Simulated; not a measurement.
## C$_{3}$H$_{7}$FOSn: molecular dynamics

C$_{3}$H$_{7}$FOSn, computed with RKS revPBE/def2-SVP.

The geometry comes from this level: PBE0-D4/def2-TZVP. Figures and captions count atoms from 1; the log counts them from 0 in places.

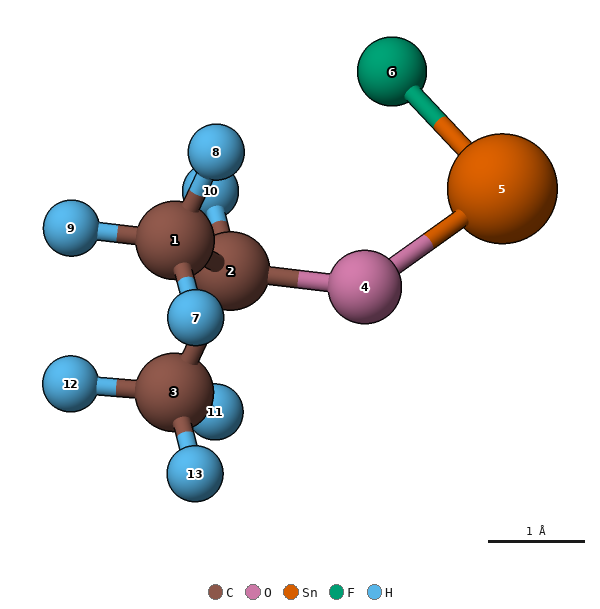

Figure 1. The starting structure (ball-and-stick view, seen at a tilt; atoms are numbered from 1 in the order of the input). Sticks mark near contacts. Bond lengths as drawn: C–C 1.52 Å, C–H 1.09 to 1.10 Å, C–O 1.42 Å, F–Sn 1.95 Å and O–Sn 1.96 Å.

**The input**
```yaml
crystal:
  periodic: [false, false, false]
  atoms:
    - {symbol: C, position_ang: [-1.433926, -0.380986, 0.060347]}
    - {symbol: C, position_ang: [0.029733, -0.013016, -0.085595]}
    - {symbol: C, position_ang: [0.915452, -0.829832, 0.834885]}
    - {symbol: O, position_ang: [0.187778, 1.361216, 0.232205]}
    - {symbol: Sn, position_ang: [0.835128, 2.815072, -0.907032]}
    - {symbol: F, position_ang: [1.142273, 1.724761, -2.497494]}
    - {symbol: H, position_ang: [-1.770428, -0.192045, 1.082957]}
    - {symbol: H, position_ang: [-2.049605, 0.212427, -0.619043]}
    - {symbol: H, position_ang: [-1.592662, -1.437736, -0.168964]}
    - {symbol: H, position_ang: [0.338155, -0.190019, -1.123987]}
    - {symbol: H, position_ang: [1.964224, -0.554642, 0.704015]}
    - {symbol: H, position_ang: [0.813061, -1.897404, 0.624426]}
    - {symbol: H, position_ang: [0.641218, -0.652496, 1.877979]}
basis:
  gaussian: {orbitals: def2-SVP}
hamiltonian: {xc: {name: revPBE}}
md: {timestep: 1 fs, n_steps: 30, ensemble: nvt_langevin, temperature: 500, initial_velocities: maxwell_boltzmann, friction: 0.01, seed: 791}
```

Machine: 4 threads of Arm Neoverse V1, 23 GiB of memory available, shared host.

Launched with:
```bash
dft run in.yaml --threads 4 --pin off --events-out ev --progress --plain --max-ram 11315MiB
```

**What the program printed**
```
Functional definition: revPBE
  name "revPBE"
  cite "Zhang & Yang, Phys. Rev. Lett. 80, 890 (1998) doi:10.1103/PhysRevLett.80.890"
  cite "Perdew, Burke & Ernzerhof, Phys. Rev. Lett. 77, 3865 (1996) doi:10.1103/PhysRevLett.77.3865"
  parameter kappa = 1.245
  parameter beta = 0.06672455060314922
  exchange = pbe_x(kappa = kappa, mu = beta*pi^2/3)
  correlation = pbe_c(beta = beta)
1462 factors; their error is unknown
mean field evaluation 1: about -13799.2685 eV, gradient 8.3e1 eV
mean field evaluation 2: about -13669.7954 eV, gradient 2.3e2 eV
mean field evaluation 4: about -13813.9646 eV, gradient 2.3e1 eV
mean field evaluation 8: about -13814.9856 eV, gradient 4.0e-1 eV
mean field evaluation 16: about -13814.9240 eV, gradient 2.5e-4 eV
mean field -13814.92399113 eV, -507.6890925821 hartree, gradient 2.3e-5 eV, S^2 0.000000; 0 other end points of the search recorded, 0 dependent functions left out
the calculation of the forces begins
reference -13814.92404068 eV, -507.6890944032 hartree; 32, 32 occupied and 99, 99 virtual orbitals, 1462 factors
md step     0: t =     0.00 fs  T =   461.5 K  F+E_penalty+E_count = -13814.92399113 eV  E_kin = 0.775560 eV  (30 SCF iters)
these checks for a lower state are left out or cut short: starts, cluster_reference, orbital_swaps, neighbouring_geometries, increment
1462 factors; their error is unknown
mean field -13814.84576413 eV, -507.6862177931 hartree, gradient 8.4e-6 eV, S^2 0.000000; 0 other end points of the search recorded, 0 dependent functions left out
the calculation of the forces begins
reference -13814.84581360 eV, -507.6862196112 hartree; 32, 32 occupied and 99, 99 virtual orbitals, 1462 factors
md step     1: t =     1.00 fs  T =   424.0 K  F+E_penalty+E_count = -13814.84576413 eV  E_kin = 0.712442 eV  (33 SCF iters)
[... from here on the SCF iterations and repeated set-up lines of each step are left out, up to the last step ...]
md step     2: t =     2.00 fs  T =   328.6 K  F+E_penalty+E_count = -13814.68104992 eV  E_kin = 0.552118 eV  (33 SCF iters)
md step     3: t =     3.00 fs  T =   269.2 K  F+E_penalty+E_count = -13814.54646683 eV  E_kin = 0.452306 eV  (33 SCF iters)
md step     4: t =     4.00 fs  T =   243.9 K  F+E_penalty+E_count = -13814.48176734 eV  E_kin = 0.409854 eV  (33 SCF iters)
md step     5: t =     5.00 fs  T =   258.0 K  F+E_penalty+E_count = -13814.46495222 eV  E_kin = 0.433462 eV  (34 SCF iters)
md step     6: t =     6.00 fs  T =   244.3 K  F+E_penalty+E_count = -13814.46343935 eV  E_kin = 0.410561 eV  (33 SCF iters)
md step     7: t =     7.00 fs  T =   230.1 K  F+E_penalty+E_count = -13814.44716583 eV  E_kin = 0.386732 eV  (33 SCF iters)
md step     8: t =     8.00 fs  T =   249.9 K  F+E_penalty+E_count = -13814.43364633 eV  E_kin = 0.419887 eV  (33 SCF iters)
md step     9: t =     9.00 fs  T =   323.3 K  F+E_penalty+E_count = -13814.51168501 eV  E_kin = 0.543208 eV  (33 SCF iters)
md step    10: t =    10.00 fs  T =   416.2 K  F+E_penalty+E_count = -13814.68068859 eV  E_kin = 0.699367 eV  (33 SCF iters)
md step    11: t =    11.00 fs  T =   461.1 K  F+E_penalty+E_count = -13814.77780323 eV  E_kin = 0.774900 eV  (33 SCF iters)
md step    12: t =    12.00 fs  T =   438.1 K  F+E_penalty+E_count = -13814.73667434 eV  E_kin = 0.736115 eV  (34 SCF iters)
md step    13: t =    13.00 fs  T =   379.2 K  F+E_penalty+E_count = -13814.67172614 eV  E_kin = 0.637123 eV  (33 SCF iters)
md step    14: t =    14.00 fs  T =   375.7 K  F+E_penalty+E_count = -13814.63616361 eV  E_kin = 0.631332 eV  (33 SCF iters)
md step    15: t =    15.00 fs  T =   354.9 K  F+E_penalty+E_count = -13814.60772907 eV  E_kin = 0.596428 eV  (33 SCF iters)
md step    16: t =    16.00 fs  T =   333.8 K  F+E_penalty+E_count = -13814.58788428 eV  E_kin = 0.560875 eV  (34 SCF iters)
md step    17: t =    17.00 fs  T =   329.1 K  F+E_penalty+E_count = -13814.58084329 eV  E_kin = 0.553078 eV  (34 SCF iters)
md step    18: t =    18.00 fs  T =   338.3 K  F+E_penalty+E_count = -13814.56422859 eV  E_kin = 0.568434 eV  (32 SCF iters)
md step    19: t =    19.00 fs  T =   297.7 K  F+E_penalty+E_count = -13814.54068435 eV  E_kin = 0.500240 eV  (33 SCF iters)
md step    20: t =    20.00 fs  T =   301.9 K  F+E_penalty+E_count = -13814.56916885 eV  E_kin = 0.507323 eV  (33 SCF iters)
md step    21: t =    21.00 fs  T =   334.9 K  F+E_penalty+E_count = -13814.65208069 eV  E_kin = 0.562758 eV  (34 SCF iters)
md step    22: t =    22.00 fs  T =   322.4 K  F+E_penalty+E_count = -13814.71406972 eV  E_kin = 0.541709 eV  (33 SCF iters)
md step    23: t =    23.00 fs  T =   364.8 K  F+E_penalty+E_count = -13814.73766795 eV  E_kin = 0.613033 eV  (33 SCF iters)
md step    24: t =    24.00 fs  T =   357.9 K  F+E_penalty+E_count = -13814.73936135 eV  E_kin = 0.601437 eV  (33 SCF iters)
md step    25: t =    25.00 fs  T =   344.3 K  F+E_penalty+E_count = -13814.72354588 eV  E_kin = 0.578552 eV  (34 SCF iters)
md step    26: t =    26.00 fs  T =   309.1 K  F+E_penalty+E_count = -13814.68677200 eV  E_kin = 0.519353 eV  (34 SCF iters)
md step    27: t =    27.00 fs  T =   283.0 K  F+E_penalty+E_count = -13814.64094255 eV  E_kin = 0.475629 eV  (33 SCF iters)
md step    28: t =    28.00 fs  T =   284.3 K  F+E_penalty+E_count = -13814.60658520 eV  E_kin = 0.477700 eV  (34 SCF iters)
md step    29: t =    29.00 fs  T =   272.1 K  F+E_penalty+E_count = -13814.59083184 eV  E_kin = 0.457225 eV  (34 SCF iters)
these checks for a lower state are left out or cut short: starts, cluster_reference, orbital_swaps, neighbouring_geometries, increment
1462 factors; their error is unknown
mean field -13814.57023722 eV, -507.6760923658 hartree, gradient 1.3e-5 eV, S^2 0.000000; 0 other end points of the search recorded, 0 dependent functions left out
the calculation of the forces begins
reference -13814.57028644 eV, -507.6760941745 hartree; 32, 32 occupied and 99, 99 virtual orbitals, 1462 factors
1462 factors; their error is unknown
mean field evaluation 256: about -13667.1110 eV, gradient 2.2e2 eV
mean field -13814.57023722 eV, -507.6760923658 hartree, gradient 2.0e-5 eV, S^2 0.000000; 1 other end points of the search recorded, 0 dependent functions left out
the calculation of the forces begins
reference -13814.57028644 eV, -507.6760941745 hartree; 32, 32 occupied and 99, 99 virtual orbitals, 1462 factors
md step    30: t =    30.00 fs  T =   248.7 K  F+E_penalty+E_count = -13814.57023722 eV  E_kin = 0.417930 eV  (33 SCF iters)
```

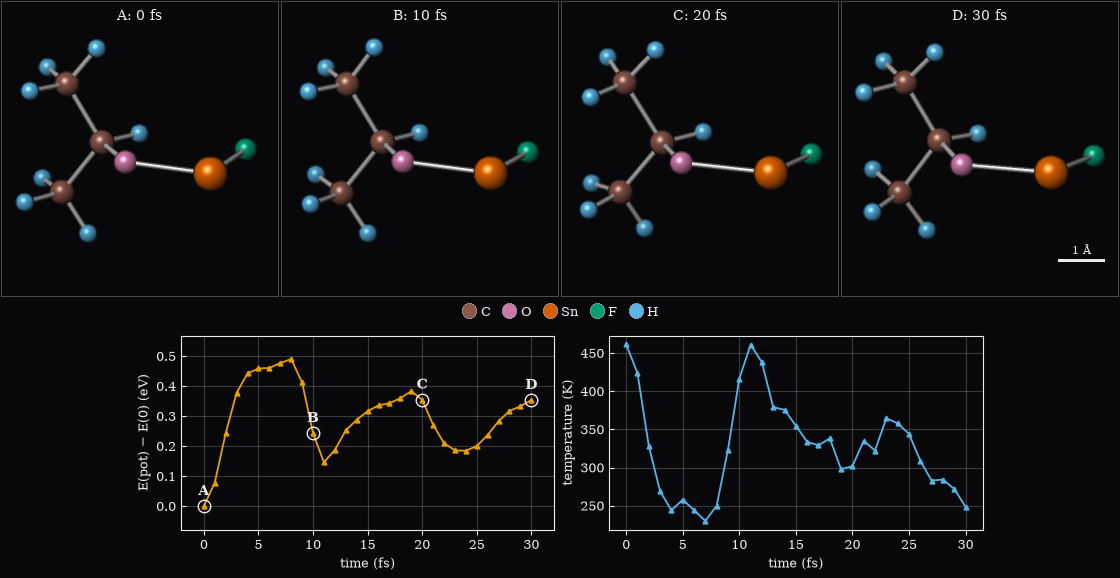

Figure 2. Frames of the molecular dynamics (ball-and-stick, seen at a tilt) above the curves, on which the letters mark them. The trajectory kept here has 31 frames over 30 fs. The temperature starts at 462 K, ranges from 230 to 462 K and averages 317 K over the second half. The potential energy ends 0.354 eV above its first value. After an unweighted best fit of the last frame on the first, the root-mean-square displacement is 0.16 Å, and H13 has moved furthest (0.31 Å).

```
Total energy: -13814.57028644 eV, -507.6760941745 hartree
Atom 0 at    -1.525291    -0.317199     0.156255 Å, force    -0.177912    -0.351542     1.623835 eV/Å
Atom 1 at    -0.054933    -0.075366    -0.097188 Å, force     1.861249     0.987064     0.892893 eV/Å
Atom 2 at     0.912032    -0.992299     0.729218 Å, force    -2.086337     2.367423     1.494645 eV/Å
Atom 3 at     0.252270     1.341136     0.354853 Å, force    -0.377245    -1.134419    -0.992303 eV/Å
Atom 4 at     0.846295     2.848246    -0.884397 Å, force     0.255725    -0.506343    -0.798495 eV/Å
Atom 5 at     1.234251     1.814723    -2.643393 Å, force    -0.302257     0.436448     1.054518 eV/Å
Atom 6 at    -1.746461    -0.227732     1.276216 Å, force     0.268208     0.093571    -0.884559 eV/Å
Atom 7 at    -2.085845     0.485823    -0.335741 Å, force    -0.535930    -0.094862    -0.360496 eV/Å
Atom 8 at    -1.854925    -1.358096    -0.089939 Å, force     0.015943     0.436036    -0.414754 eV/Å
Atom 9 at     0.235313    -0.210229    -1.165210 Å, force    -0.325354     0.291273    -0.079619 eV/Å
Atom 10 at     1.926632    -0.866727     0.426562 Å, force     1.313558    -0.313816    -0.804319 eV/Å
Atom 11 at     0.460459    -1.971498     0.638846 Å, force     0.380776    -1.129286     0.351633 eV/Å
Atom 12 at     0.907681    -0.539084     1.800539 Å, force    -0.290423    -1.081548    -1.082979 eV/Å
Dipole moment:    -0.105255     0.210801     0.239631 e Å
```

**Trajectory as extended XYZ (Å, eV, eV/Å), 8 of the 31 frames kept, from step=0 to step=30**
```
13
Properties=species:S:1:pos:R:3:forces:R:3 step=0 time_fs=0.0 energy=-13814.92399 temperature=461.5
C    -1.4339   -0.3810    0.0603   -0.0042  -0.0260  -0.0448
C     0.0297   -0.0130   -0.0856   -0.0395  -0.0837   0.0733
C     0.9155   -0.8298    0.8349    0.0201  -0.0307  -0.0372
O     0.1878    1.3612    0.2322   -0.3694  -0.3741   0.9178
Sn    0.8351    2.8151   -0.9070    0.3179   1.7253   0.0355
F     1.1423    1.7248   -2.4975    0.1709  -0.5949  -0.8765
H    -1.7704   -0.1920    1.0830   -0.2141   0.0931   0.5146
H    -2.0496    0.2124   -0.6190   -0.3498   0.2950  -0.3414
H    -1.5927   -1.4377   -0.1690   -0.1239  -0.5392  -0.1173
H     0.3382   -0.1900   -1.1240    0.1611  -0.0995  -0.5482
H     1.9642   -0.5546    0.7040    0.5559   0.1219  -0.0429
H     0.8131   -1.8974    0.6244   -0.0194  -0.5597  -0.0825
H     0.6412   -0.6525    1.8780   -0.1055   0.0725   0.5496
13
Properties=species:S:1:pos:R:3:forces:R:3 step=4 time_fs=4.0 energy=-13814.48177 temperature=243.9
C    -1.4255   -0.3540    0.0769   -1.8908  -0.1858  -0.1767
C     0.0086   -0.0228   -0.0897    1.5673   0.2379  -0.1568
C     0.9291   -0.8450    0.8337   -0.0949  -0.5339  -0.6602
O     0.1878    1.3469    0.2452   -0.1562  -0.0902   0.4889
Sn    0.8368    2.8121   -0.9107    0.1147   1.8141   0.7322
F     1.1469    1.7572   -2.4940    0.2579  -0.9282  -1.3486
H    -1.7964   -0.1736    1.1042    0.2371   0.0713   0.2690
H    -2.1029    0.2988   -0.5653    0.5687  -0.7710   0.1540
H    -1.5666   -1.4413   -0.1034   -0.3712   0.1168  -0.3155
H     0.3583   -0.2362   -1.1279   -0.2716   0.1959  -0.1729
H     2.0202   -0.4549    0.7221   -1.2365  -1.2464  -0.2268
H     0.6281   -1.9823    0.5913    1.3815   1.9467   0.8966
H     0.6529   -0.4929    1.8414   -0.1059  -0.6272   0.5168
13
Properties=species:S:1:pos:R:3:forces:R:3 step=9 time_fs=9.0 energy=-13814.51168 temperature=323.3
C    -1.4473   -0.3255    0.0929   -0.3609  -1.4913   1.4005
C     0.0169   -0.0244   -0.1065    0.5038  -0.1383   0.3762
C     0.9427   -0.8724    0.8105   -2.1010   3.9228   1.6608
O     0.1800    1.3259    0.2662    0.3632   0.7409  -0.0559
Sn    0.8378    2.8146   -0.9143   -0.1346   1.5606   1.3501
F     1.1606    1.7887   -2.5011    0.2981  -1.0908  -1.5545
H    -1.7787   -0.1724    1.1608    0.4322   0.0957  -0.3803
H    -2.1169    0.2829   -0.4957   -0.4391   0.4469  -0.8431
H    -1.6201   -1.4091   -0.0816   -0.2949   0.0328  -0.3205
H     0.3223   -0.2288   -1.1584   -0.1270   0.2028  -0.1846
H     1.9509   -0.5665    0.6725    1.6454  -0.3008  -0.5504
H     0.6206   -1.8464    0.7077   -0.0157  -3.1374  -0.1005
H     0.6875   -0.4604    1.8560    0.2305  -0.8440  -0.7977
13
Properties=species:S:1:pos:R:3:forces:R:3 step=13 time_fs=13.0 energy=-13814.67173 temperature=379.2
C    -1.4657   -0.3207    0.1218   -0.1787   0.3620  -1.5661
C     0.0376   -0.0201   -0.1171   -1.3801  -0.7130   0.2037
C     0.9199   -0.8692    0.8022    1.4290  -2.0303  -1.8097
O     0.1823    1.3131    0.2859    0.6749   1.2869  -0.1397
Sn    0.8368    2.8213   -0.9141   -0.1813   1.0819   1.2523
F     1.1745    1.8033   -2.5217    0.2132  -0.8717  -1.1819
H    -1.7106   -0.1334    1.1551   -0.3164   0.2049   0.9704
H    -2.1549    0.2946   -0.5430    0.6948  -0.1384   0.5386
H    -1.7186   -1.3441   -0.1313   -0.1072  -0.9853  -0.0415
H     0.2489   -0.1612   -1.2016    0.2866  -0.1038   0.0393
H     2.0467   -0.7197    0.5452   -1.4517  -0.2734   0.4696
H     0.6747   -2.0079    0.8253    0.3853   1.3669  -0.5524
H     0.7241   -0.5802    1.8000   -0.0685   0.8133   1.8174
13
Properties=species:S:1:pos:R:3:forces:R:3 step=17 time_fs=17.0 energy=-13814.58084 temperature=329.1
C    -1.4914   -0.3197    0.1375    0.2672  -1.2147  -0.0045
C     0.0424   -0.0307   -0.1216   -2.0970  -0.3990  -0.0196
C     0.9047   -0.8839    0.7825    1.2034  -1.5516   1.5884
O     0.1932    1.3078    0.3030    0.6095   1.1155  -0.2833
Sn    0.8368    2.8299   -0.9093   -0.1004   0.4573   0.6951
F     1.1868    1.8118   -2.5583    0.0488  -0.4316  -0.4522
H    -1.6600   -0.0696    1.2372   -0.2481  -0.5081  -0.9591
H    -2.1290    0.3052   -0.4986   -0.0888   0.6953  -0.0671
H    -1.8393   -1.3743   -0.1919    0.6608   0.8893   0.8913
H     0.2393   -0.1072   -1.2271    0.2687  -0.3754   0.4382
H     1.9880   -0.8800    0.4702   -0.3475   0.5523   0.4258
H     0.7399   -2.0058    0.8589   -0.5711   0.6481  -0.6684
H     0.7716   -0.5951    1.9049    0.3946   0.1227  -1.5846
13
Properties=species:S:1:pos:R:3:forces:R:3 step=21 time_fs=21.0 energy=-13814.65208 temperature=334.9
C    -1.5148   -0.3314    0.1556    1.2460   1.0167  -0.7636
C     0.0163   -0.0429   -0.1255   -1.1438  -0.1702   0.7236
C     0.9013   -0.9113    0.7752    0.0884   0.5986  -0.1226
O     0.2110    1.3122    0.3212    0.2558   0.4626  -0.4838
Sn    0.8379    2.8371   -0.9009    0.0359  -0.0822   0.0354
F     1.2035    1.8104   -2.5960   -0.1211   0.0048   0.2880
H    -1.6353   -0.0749    1.2169   -0.4922  -0.3254   0.2790
H    -2.0817    0.3881   -0.4496   -0.2927   0.4475  -0.0307
H    -1.8996   -1.2971   -0.1717    0.1182  -0.8364   0.2765
H     0.2507   -0.0856   -1.2139    0.0731  -0.4623   0.1096
H     1.9226   -0.9482    0.4467    1.4456   0.7616  -0.3051
H     0.7428   -1.9628    0.7999   -1.2134  -1.6832  -0.1650
H     0.8565   -0.5693    1.8198    0.0001   0.2679   0.1587
13
Properties=species:S:1:pos:R:3:forces:R:3 step=26 time_fs=26.0 energy=-13814.68677 temperature=309.1
C    -1.5242   -0.3323    0.1570    0.1594   0.6920   0.4318
C    -0.0293   -0.0618   -0.1170    0.8403   0.4123   1.0883
C     0.9043   -0.9527    0.7540    1.1067  -0.6501  -0.9337
O     0.2299    1.3275    0.3396   -0.1792  -0.5185  -0.7874
Sn    0.8428    2.8453   -0.8891    0.1890  -0.4435  -0.5731
F     1.2242    1.8098   -2.6288   -0.2586   0.3434   0.8741
H    -1.6797   -0.1417    1.2698   -0.1104  -0.2828  -0.8792
H    -2.0535    0.4813   -0.4014   -0.2934  -0.5103   0.1933
H    -1.9019   -1.3529   -0.1260    0.2709   0.4920   0.0457
H     0.2582   -0.1393   -1.1854   -0.2407  -0.1195  -0.1434
H     2.0341   -0.9013    0.4155   -1.7897  -0.1322   0.2613
H     0.5458   -2.0555    0.6820    0.6108   1.3234   0.4710
H     0.9192   -0.5038    1.7773   -0.3050  -0.6060  -0.0487
13
Properties=species:S:1:pos:R:3:forces:R:3 step=30 time_fs=30.0 energy=-13814.57024 temperature=248.7
C    -1.5253   -0.3172    0.1563   -0.1779  -0.3515   1.6238
C    -0.0549   -0.0754   -0.0972    1.8612   0.9871   0.8929
C     0.9120   -0.9923    0.7292   -2.0863   2.3674   1.4946
O     0.2523    1.3411    0.3549   -0.3772  -1.1344  -0.9923
Sn    0.8463    2.8482   -0.8844    0.2557  -0.5063  -0.7985
F     1.2343    1.8147   -2.6434   -0.3023   0.4364   1.0545
H    -1.7465   -0.2277    1.2762    0.2682   0.0936  -0.8846
H    -2.0858    0.4858   -0.3357   -0.5359  -0.0949  -0.3605
H    -1.8549   -1.3581   -0.0899    0.0159   0.4360  -0.4148
H     0.2353   -0.2102   -1.1652   -0.3254   0.2913  -0.0796
H     1.9266   -0.8667    0.4266    1.3136  -0.3138  -0.8043
H     0.4605   -1.9715    0.6388    0.3808  -1.1293   0.3516
H     0.9077   -0.5391    1.8005   -0.2904  -1.0815  -1.0830
```

**Summary**

```tsv
quantity	value
outcome	finished
mean temperature over the second half	317 K
trajectory	30 steps, 30 fs
ensemble	nvt_langevin
temperature in the input	500 K
time step	1 fs
potential energy (last step)	−13814.5703 eV
SCF solution under orbital rotations (last step)	stable
largest force (length of the vector) (last step)	3.492 eV/Å
dipole moment (last step)	1.61 D
wall time	54 s (CPU time 3.4 min)
peak memory	0.69 GiB
```

**Remarks**

So short a trajectory is not equilibrated. The logged temperature at the start can lie below the typed one, since it is counted over all degrees of freedom. The mean temperature stays far from the 500 K of the thermostat over the second half: the run isn't equilibrated.
